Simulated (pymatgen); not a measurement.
# Simulated X-ray powder pattern of Mn₃Si

Mn₃Si is cubic, space group Fm3̄m (No. 225). This is a computed pattern, not a measured one: kinematic X-ray intensities for Cu Kα radiation (1.5418 Å) from 10° to 80°, with B factors of 0.8 to 1.0 Å² and neutral spherical atoms. Lines under 1 % of the strongest are left out.

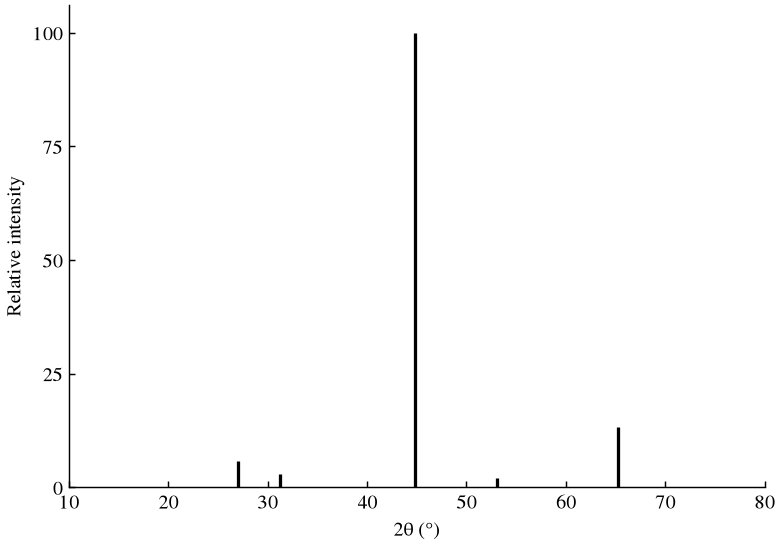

## Read from the plot

1. What d belongs to the highest line, at 2θ = 44.80°?
2. Where would the line at 65.22° stand with Mo Kα radiation (0.71073 Å)?
3. The line at 65.22° is (400). How long is the edge of the cubic cell?

## Answers

1. d = λ / (2 sin θ) = 1.5418 / (2 × sin 22.400°) = 2.023 Å; the planes are (220).
2. The spacing stays at 1.431 Å, so sin θ = 0.71073 / (2 × 1.431) = 0.2485 and 2θ = 28.8°.
3. a = d√16 = 1.431 × 4.000 = 5.72 Å.

Measured cost: 1.4 s on 1 thread of Arm Neoverse V2, shared host (pymatgen, X-ray powder pattern, Mn3Si).
